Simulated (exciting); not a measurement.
# X-ray absorption near the Hf L₃ edge of HfS₂, electron and core hole interacting

HfS₂ (space group P3̄m1, No. 164), a = 3.640 Å and c = 6.056 Å. The absorbing Hf atom has six S at 2.54 Å as nearest neighbours. The all-electron program exciting solved the Bethe–Salpeter equation for the Hf L₃ edge on LDA bands, with 30 empty bands on 5 × 5 × 2 k-points and a Lorentzian half width of 2.4 eV. The legend names which part of the interaction between the excited electron and the core hole is kept.

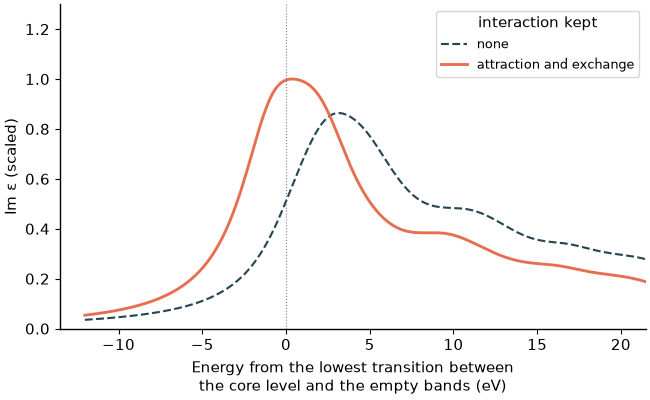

In the range drawn the curve without any interaction is highest at 3.1 eV, the one with the full interaction at 0.4 eV. Of the absorption drawn, the part below 3 eV rises from 31 to 52 %: the attraction between the electron and the hole moves weight down. The first bright line lies 1.0 eV below the plot's zero: there the electron is bound to the core hole, though the broadening merges the line with its neighbours. On 50 k-points such energies aren't converged. Fine structure above the first lines is partly a ripple of the mesh. Absolute edge energies aren't given, since Kohn–Sham levels miss them by far. The cell comes from a calculation, not from diffraction.

Wall times in the study that this comes from, which may hold more runs than are used here (exciting, LDA, LAPW, HfS2, 3 atoms, k-mesh 5×5×2), on shared hosts:

| run | empty bands | hardware | runs | wall time |
| --- | --- | --- | --- | --- |
| SCF | – | 2 MPI ranks of Intel Xeon Platinum 8488C (Sapphire Rapids) | 2 | 27 to 38 s each |
| core-level BSE | 30 | 2 MPI ranks of Intel Xeon Platinum 8488C (Sapphire Rapids) | 1 | 36 min |
| independent-particle core spectrum, from stored matrix elements | 30 | 2 threads of Intel Xeon Platinum 8488C (Sapphire Rapids) | 1 | 3 s |

Each time is that of one step. Some steps read the files of earlier runs, which need not all be listed here.
